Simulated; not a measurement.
**C2H7In: single-point calculation**

- system: C2H7In
- method: RKS wB97M-V/def2-mTZVPP

Some settings of this run were made unusual or wrong on purpose. The geometry was changed on purpose from one at this level: r2SCAN-D4/def2-SVP.

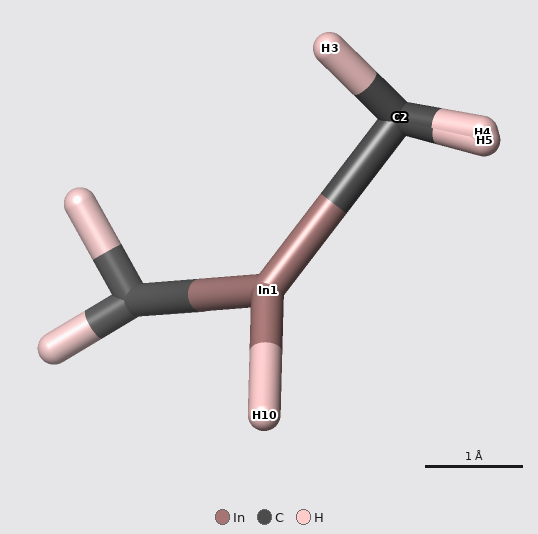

**Figure 1.** The structure (stick view, seen at a tilt; atoms are numbered from 1 in the order of the input). Sticks mark near contacts. Bond lengths as drawn: C–H 1.00 to 1.26 Å, C–In 2.22 to 2.25 Å, H–H 0.09 Å and H–In 1.63 Å.

### Input
```yaml
crystal:
  periodic: [false, false, false]
  atoms:
    - {symbol: In, position_ang: [-0.446994, -0.860105, 0.174369]}
    - {symbol: C, position_ang: [1.789042, -0.618282, 0.057878]}
    - {symbol: H, position_ang: [1.935643, -0.309313, 1.084135]}
    - {symbol: H, position_ang: [2.264066, -1.461357, -0.274110]}
    - {symbol: H, position_ang: [2.214066, -1.511357, -0.324110]}
    - {symbol: C, position_ang: [-1.598839, 1.030538, 0.069365]}
    - {symbol: H, position_ang: [-1.253591, 1.620101, -0.985449]}
    - {symbol: H, position_ang: [-1.170461, 1.714815, 0.883995]}
    - {symbol: H, position_ang: [-2.529770, 1.357483, 0.250518]}
    - {symbol: H, position_ang: [-1.354225, -2.213159, 0.182549]}
basis:
  gaussian: {orbitals: def2-mTZVPP, nuclear_model: gaussian}
hamiltonian: {xc: {name: wB97M-V}}
scf: {omitted_lower_state_checks: [starts]}
```

Run on 4 threads of Arm Neoverse V2, 23 GiB of memory available, shared host.

Command:
```bash
dft run in.yaml --threads 4 --pin off --events-out ev --progress --plain --max-ram 3916MiB
```

### What the program printed
```
Functional definition: wB97M-V
  name "wB97M-V"
  cite "Mardirossian & Head-Gordon, J. Chem. Phys. 144, 214110 (2016) doi:10.1063/1.4952647"
  cite "Becke, J. Chem. Phys. 107, 8554 (1997) doi:10.1063/1.475007"
  cite "Vydrov & Van Voorhis, J. Chem. Phys. 133, 244103 (2010) doi:10.1063/1.3521275"
  # Of w^i u^j: cxij and so on, Table III.
  parameter omega = 0.3/bohr
  parameter cx = 0.15
  parameter cx01 = 1.007
  parameter cx10 = 0.259
  parameter css00 = 0.443
  parameter css04 = -1.437
  parameter css10 = -4.535
  parameter css20 = -3.390
  parameter css43 = 4.278
  parameter cos00 = 1.000
  parameter cos10 = 1.358
  parameter cos20 = 2.924
  parameter cos21 = -8.812
  parameter cos60 = -1.390
  parameter cos61 = 9.142
  parameter b = 6.0
  parameter c = 0.01
  gx(w, u) = 1 - cx + cx01*u + cx10*w
  gss(w, u) = css00 + css04*u^4 + css10*w + css20*w^2 + css43*w^4*u^3
  gos(w, u) = cos00 + cos10*w + (cos20 + cos21*u)*w^2 + (cos60 + cos61*u)*w^6
  exchange = spin_sum(e_x_unif_sr(omega)*gx(b97_w, b97_u_x)) + cx*exact_x_sr(omega) + exact_x_lr(omega)
  correlation = spin_sum(e_c_pw_mod_same_spin*gss(b97_w, b97_u_same))
      + integral(e_c_pw_mod_opposite_spin*gos(b97_w_opposite, b97_u_opposite)) + vv10(b, c)
these checks for a lower state are left out or cut short: starts
1172 factors; their error is unknown
265 factors; integrals over basis functions are off by at most 1.3e-5 eV
mean field evaluation 1: about -7221.9608 eV, gradient 4.8e1 eV
mean field evaluation 2: about -7223.4980 eV, gradient 4.2e1 eV
mean field evaluation 4: about -7227.8174 eV, gradient 1.2e0 eV
mean field evaluation 8: about -7227.8204 eV, gradient 4.9e-2 eV
mean field evaluation 16: about -7227.8371 eV, gradient 5.1e-5 eV
mean field -7227.83710465 eV, -265.6181143918 hartree, gradient 5.1e-5 eV, S^2 0.000000; 0 other end points of the search recorded, 0 dependent functions left out
reference -7227.83717506 eV, -265.6181169794 hartree; 20, 20 occupied and 89, 89 virtual orbitals, 1172 factors
Total energy: -7227.83717506 eV, -265.6181169794 hartree
Checks for a lower state left out: starts
```

### Outcome

```tsv
quantity	value
outcome	converged
total energy	−7227.8372 eV
SCF solution under orbital rotations	stable
wall time	3.8 s (CPU time 14 s)
peak memory	0.33 GiB
```

This input holds a deliberate fault: two atoms are placed far too close. The run converged all the same; its numbers are those of the faulty input and shouldn't be used.
